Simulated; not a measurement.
# CH5GaO: single points off equilibrium

Aim: energy, forces and dipole at a structure displaced at random from a GFN2-xTB minimum, from CCSD(T) and from density functionals.

Program: an electronic-structure code, Gaussian basis. Level of theory: single points in def2-TZVPP. These are calculated values, not measurements.

Cores are frozen in the correlated methods. Filled d shells of the heavier atoms are correlated.

### Step 1. Where the work starts

SMILES `[CH3][GaH][OH]`, 8 atoms, charge 0, spin multiplicity 1.

Atoms are counted from 1 here; the program's logs count them from 0.

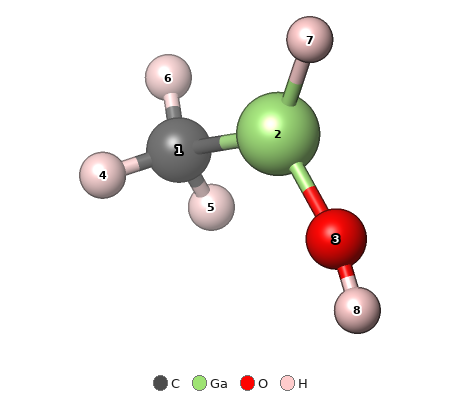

Start geometry, drawn with carbon dark grey, gallium green, oxygen red, hydrogen pink; atoms are numbered from 1 in the order of the file.

As a file:

```mol
CH5GaO
  3D, bonds by distance, orders not assigned

  8  7  0  0  0  0  0  0  0  0999 V2000
   -0.0586    1.1151   -0.6599 C   0  0
   -0.2271   -0.8106   -0.0403 Ga  0  0
    0.4291   -1.3380    1.4332 O   0  0
    0.8810    1.3740   -1.0583 H   0  0
   -0.2230    1.7390    0.1824 H   0  0
   -0.7591    1.3400   -1.4308 H   0  0
   -0.7520   -2.0978   -0.7149 H   0  0
    0.8672   -1.3217    2.2914 H   0  0
  1  2  8  0
  1  4  8  0
  1  5  8  0
  1  6  8  0
  2  3  8  0
  2  7  8  0
  3  8  8  0
M  END
```

### Step 2. CCSD(T)/def2-TZVPP

Input file run/in.yaml:

```yaml
crystal:
  periodic: [false, false, false]
  atoms:
    - {symbol: C, position_ang: [-0.058600, 1.115100, -0.659900]}
    - {symbol: Ga, position_ang: [-0.227100, -0.810600, -0.040300]}
    - {symbol: O, position_ang: [0.429100, -1.338000, 1.433200]}
    - {symbol: H, position_ang: [0.881000, 1.374000, -1.058300]}
    - {symbol: H, position_ang: [-0.223000, 1.739000, 0.182400]}
    - {symbol: H, position_ang: [-0.759100, 1.340000, -1.430800]}
    - {symbol: H, position_ang: [-0.752000, -2.097800, -0.714900]}
    - {symbol: H, position_ang: [0.867200, -1.321700, 2.291400]}
basis:
  gaussian: {orbitals: def2-TZVPP}
correlation: {method: ccsd_t}
output: {forces: true}
```

No record of the launch command was kept for these runs.

Log, shortened:

```text
Functional definition: HF
  name "HF"
  cite "Fock, Z. Phys. 61, 126 (1930) doi:10.1007/BF01340294"
  parent pbe
[...]
1082 factors; integrals over basis functions are off by at most 8.1e-4 eV
[...]
mean field -55482.67402547 eV, -2038.9506629290 hartree, gradient 5.9e-6 eV, S^2 0.000000; 0 other end points of the search recorded, 0 dependent functions left out
11 core orbitals not correlated: weight in the atoms' cores, before any rotation towards them, 1.000 or more for the frozen orbitals, at most 0.000 for the correlated occupied ones
reference -55482.67402547 eV, -2038.9506629290 hartree; 14, 14 occupied and 155, 155 virtual orbitals, 1082 factors
second order -17.84754112 eV of doubles, -0.00000000 eV of singles
cycle   1  -17.67230881 eV  change    1.8e-1 eV  update   1.0e-1
[...]
cycle  10  -18.27459922 eV  change   -1.7e-6 eV  update   9.5e-6
perturbative correction -0.66973670 eV, -0.0246123697 hartree
[...]
working
working
working
Total energy: -55501.61836139 eV, -2039.6468544331 hartree
Atom 0 at    -0.058600     1.115100    -0.659900 Å, force    -0.652733    -1.679560     0.465734 eV/Å
Atom 1 at    -0.227100    -0.810600    -0.040300 Å, force    -0.195281     1.362858    -1.968279 eV/Å
Atom 2 at     0.429100    -1.338000     1.433200 Å, force     1.135919    -1.044457     2.739754 eV/Å
Atom 3 at     0.881000     1.374000    -1.058300 Å, force     1.486208     0.000059    -0.394524 eV/Å
Atom 4 at    -0.223000     1.739000     0.182400 Å, force    -0.296537     0.718209     0.829861 eV/Å
Atom 5 at    -0.759100     1.340000    -1.430800 Å, force    -0.819229     0.156113    -0.501870 eV/Å
Atom 6 at    -0.752000    -2.097800    -0.714900 Å, force    -0.282250     0.034517    -0.323216 eV/Å
Atom 7 at     0.867200    -1.321700     2.291400 Å, force    -0.376097     0.452260    -0.847459 eV/Å
Dipole moment:     0.041186     0.231288     0.079166 e Å
```

Run time: 3.7 min. Hardware: 4 threads, shared host; peak memory 3.3 GiB.

### Step 3. PBE0-D4/def2-TZVPP

Edit run/in.yaml of step 2 so:

```diff
@@ -13,3 +13,3 @@
   gaussian: {orbitals: def2-TZVPP}
-correlation: {method: ccsd_t}
-output: {forces: true}
+hamiltonian: {xc: pbe0, dispersion: d4}
+output: {forces: true, orbitals: {seedname: orbitals}}
```

Log, shortened:

```text
Functional definition: PBE0
  name "PBE0"
  cite "Adamo & Barone, J. Chem. Phys. 110, 6158 (1999) doi:10.1063/1.478522"
  cite "Perdew, Burke & Ernzerhof, Phys. Rev. Lett. 77, 3865 (1996) doi:10.1103/PhysRevLett.77.3865"
[... 1 set-up line as earlier in the session ...]
[...]
1039 factors; their error is unknown
[...]
mean field -55534.72496129 eV, -2040.8634995388 hartree, gradient 5.0e-5 eV, S^2 0.000000; 0 other end points of the search recorded, 0 dependent functions left out
[...]
reference -55534.72499204 eV, -2040.8635006689 hartree; 25, 25 occupied and 155, 155 virtual orbitals, 1039 factors
Total energy: -55534.82055544 eV, -2040.8670125591 hartree
Atom 0 at    -0.058600     1.115100    -0.659900 Å, force    -0.657625    -1.680865     0.490229 eV/Å
Atom 1 at    -0.227100    -0.810600    -0.040300 Å, force    -0.161227     1.464186    -1.933025 eV/Å
Atom 2 at     0.429100    -1.338000     1.433200 Å, force     1.129212    -0.990784     2.706567 eV/Å
Atom 3 at     0.881000     1.374000    -1.058300 Å, force     1.484245    -0.007558    -0.392394 eV/Å
Atom 4 at    -0.223000     1.739000     0.182400 Å, force    -0.290614     0.699266     0.830036 eV/Å
Atom 5 at    -0.759100     1.340000    -1.430800 Å, force    -0.812765     0.131219    -0.497361 eV/Å
Atom 6 at    -0.752000    -2.097800    -0.714900 Å, force    -0.297658    -0.039437    -0.330228 eV/Å
Atom 7 at     0.867200    -1.321700     2.291400 Å, force    -0.393567     0.423973    -0.873825 eV/Å
Dipole moment:     0.042725     0.240662     0.071814 e Å
```

It took 2.1 s on 4 threads, shared host; peak memory 0.37 GiB.

### Step 4. wB97M-V/def2-TZVPP

Edit run/in.yaml of step 3 so:

```diff
@@ -13,3 +13,3 @@
   gaussian: {orbitals: def2-TZVPP}
-hamiltonian: {xc: pbe0, dispersion: d4}
-output: {forces: true, orbitals: {seedname: orbitals}}
+hamiltonian: {xc: {name: wB97M-V}}
+output: {forces: true}
```

The log in run was not kept; the run's report gives a total energy of -55540.939643 eV.

Run time: 6 s. Hardware: 4 threads, shared host; peak memory 0.49 GiB.

### Step 5. r2SCAN-D4/def2-TZVPP

Edit run/in.yaml of step 4 so:

```diff
@@ -13,3 +13,3 @@
   gaussian: {orbitals: def2-TZVPP}
-hamiltonian: {xc: {name: wB97M-V}}
+hamiltonian: {xc: r2scan, dispersion: d4}
 output: {forces: true}
```

The log in run was not kept; the run's report gives a total energy of -55543.273918 eV.

Run time: 2.6 s. Hardware: 4 threads, shared host; peak memory 0.21 GiB.

### Step 6. PBE-D4/def2-TZVPP

Edit run/in.yaml of step 5 so:

```diff
@@ -13,3 +13,3 @@
   gaussian: {orbitals: def2-TZVPP}
-hamiltonian: {xc: r2scan, dispersion: d4}
+hamiltonian: {xc: pbe, dispersion: d4}
 output: {forces: true}
```

Log, shortened:

```text
Functional definition: PBE
  name "PBE"
[... 2 set-up lines as earlier in the session ...]
[...]
994 factors; their error is unknown
[...]
mean field -55533.38551848 eV, -2040.8142759236 hartree, gradient 2.4e-5 eV, S^2 0.000000; 0 other end points of the search recorded, 0 dependent functions left out
[...]
reference -55533.38555971 eV, -2040.8142774388 hartree; 25, 25 occupied and 155, 155 virtual orbitals, 994 factors
Total energy: -55533.49935834 eV, -2040.8184594612 hartree
Atom 0 at    -0.058600     1.115100    -0.659900 Å, force    -0.643720    -1.669212     0.499582 eV/Å
Atom 1 at    -0.227100    -0.810600    -0.040300 Å, force    -0.340767     1.532720    -2.213630 eV/Å
Atom 2 at     0.429100    -1.338000     1.433200 Å, force     1.020799    -1.175153     2.533271 eV/Å
Atom 3 at     0.881000     1.374000    -1.058300 Å, force     1.674059     0.048591    -0.478267 eV/Å
Atom 4 at    -0.223000     1.739000     0.182400 Å, force    -0.318880     0.815492     1.008139 eV/Å
Atom 5 at    -0.759100     1.340000    -1.430800 Å, force    -0.953389     0.162976    -0.662540 eV/Å
Atom 6 at    -0.752000    -2.097800    -0.714900 Å, force    -0.312549    -0.156104    -0.339501 eV/Å
Atom 7 at     0.867200    -1.321700     2.291400 Å, force    -0.125552     0.440691    -0.347054 eV/Å
Dipole moment:     0.052968     0.229443     0.084260 e Å
```

Run time: 1.5 s. Hardware: 4 threads, shared host; peak memory 0.19 GiB.

### Step 7. LC-wPBE/def2-TZVPP

Edit run/in.yaml of step 6 so:

```diff
@@ -13,3 +13,3 @@
   gaussian: {orbitals: def2-TZVPP}
-hamiltonian: {xc: pbe, dispersion: d4}
+hamiltonian: {xc: {name: LC-wPBE}}
 output: {forces: true}
```

The log in run was not kept; the run's report gives a total energy of -55536.730296 eV.

Wall time 1.9 s (4 threads, shared host); peak memory 0.25 GiB.

### Step 8. revPBE-D4/def2-TZVPP

Edit run/in.yaml of step 7 so:

```diff
@@ -13,3 +13,3 @@
   gaussian: {orbitals: def2-TZVPP}
-hamiltonian: {xc: {name: LC-wPBE}}
+hamiltonian: {xc: {name: revPBE}, dispersion: d4}
 output: {forces: true}
```

Log, shortened:

```text
Functional definition: revPBE
  name "revPBE"
  cite "Zhang & Yang, Phys. Rev. Lett. 80, 890 (1998) doi:10.1103/PhysRevLett.80.890"
[... 1 set-up line as earlier in the session ...]
[...]
994 factors; their error is unknown
[...]
mean field -55540.33755452 eV, -2041.0697585355 hartree, gradient 2.6e-5 eV, S^2 0.000000; 0 other end points of the search recorded, 0 dependent functions left out
[...]
reference -55540.33760607 eV, -2041.0697604301 hartree; 25, 25 occupied and 155, 155 virtual orbitals, 994 factors
Total energy: -55540.67932221 eV, -2041.0823182666 hartree
Atom 0 at    -0.058600     1.115100    -0.659900 Å, force    -0.636190    -1.612114     0.476366 eV/Å
Atom 1 at    -0.227100    -0.810600    -0.040300 Å, force    -0.404179     1.521089    -2.317018 eV/Å
Atom 2 at     0.429100    -1.338000     1.433200 Å, force     1.102002    -1.235070     2.712149 eV/Å
Atom 3 at     0.881000     1.374000    -1.058300 Å, force     1.703995     0.058751    -0.490782 eV/Å
Atom 4 at    -0.223000     1.739000     0.182400 Å, force    -0.325822     0.839537     1.031816 eV/Å
Atom 5 at    -0.759100     1.340000    -1.430800 Å, force    -0.976483     0.178563    -0.686558 eV/Å
Atom 6 at    -0.752000    -2.097800    -0.714900 Å, force    -0.334038    -0.195992    -0.371327 eV/Å
Atom 7 at     0.867200    -1.321700     2.291400 Å, force    -0.129285     0.445236    -0.354647 eV/Å
Dipole moment:     0.052047     0.230412     0.084159 e Å
```

Run time: 1.6 s. Hardware: 4 threads, shared host; peak memory 0.19 GiB.

### Step 9. The levels compared

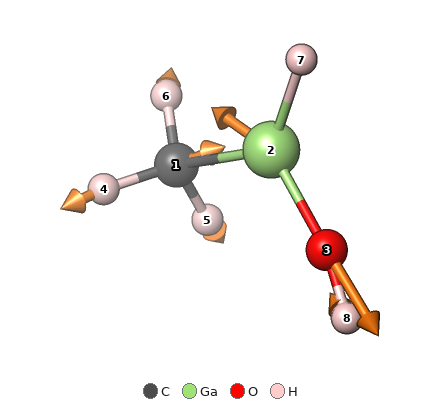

Forces at CCSD(T); the longest arrow is 3.14 eV/Å.

```
   method  RMS force component (eV/Å)  RMS error against CCSD(T) (eV/Å)  angle to CCSD(T) forces (°)  dipole (D)
  CCSD(T)                       1.020                         reference                    reference        1.19
  PBE0-D4                       1.017                             0.033                          1.8        1.22
  wB97M-V                       1.031                             0.051                          2.8        1.21
r2SCAN-D4                       0.985                             0.055                          2.4        1.24
   PBE-D4                       1.049                             0.167                          9.1        1.20
  LC-wPBE                       1.018                             0.092                          5.2        1.23
revPBE-D4                       1.086                             0.179                          9.1        1.20
```

Energy less the free neutral atoms in their ground states at the same level (atoms from separate runs):

Differences are taken before rounding.

```
      method                    rung  energy less atoms (eV)  from CCSD(T) (eV)
      PBE-D4                     GGA                 -27.200             -0.583
   revPBE-D4                     GGA                 -26.513             +0.104
   r2SCAN-D4                meta-GGA                 -27.126             -0.509
     PBE0-D4                  hybrid                 -26.823             -0.206
     LC-wPBE  range-separated hybrid                 -27.024             -0.406
     wB97M-V  range-separated hybrid                 -27.028             -0.411
Hartree-Fock            wavefunction                 -19.593             +7.025
         MP2            wavefunction                 -26.968             -0.351
        CCSD            wavefunction                 -26.282             +0.335
     CCSD(T)            wavefunction                 -26.617                  0
```

Cost and force error (times from a shared host):

```
   method     time  RMS force error (eV/Å)
  CCSD(T)  3.7 min                       0
  PBE0-D4    2.1 s                   0.033
  wB97M-V      6 s                   0.051
r2SCAN-D4    2.6 s                   0.055
   PBE-D4    1.5 s                   0.167
  LC-wPBE    1.9 s                   0.092
revPBE-D4    1.6 s                   0.179
```

### Step 10. What came out

| quantity | value |
| --- | --- |
| energy less free atoms, CCSD(T)/def2-TZVPP | -26.617 eV |
| RMS force component | 0.985 to 1.086 eV/Å over the methods |
| RMS force error | PBE0-D4 0.033, wB97M-V 0.051, r2SCAN-D4 0.055, PBE-D4 0.167, LC-wPBE 0.092, revPBE-D4 0.179 eV/Å |
| HOMO and LUMO, PBE0-D4 | -7.49 and -0.56 eV |
| T1 diagnostic | 0.013 |

In words: Against CCSD(T) the functionals' energies less atoms differ by -0.583 to +0.104 eV, PBE-D4 by -0.583 eV. CCSD(T) in triple zeta still lacks some correlation energy of the bonds, so part of these gaps is its own basis error and they don't rank the functionals. The forces of PBE0-D4 come nearest to CCSD(T), those of revPBE-D4 are farthest. Frozen-core CCSD(T) forces in triple zeta carry basis errors of their own, and this is one geometry, so small gaps rank nothing.
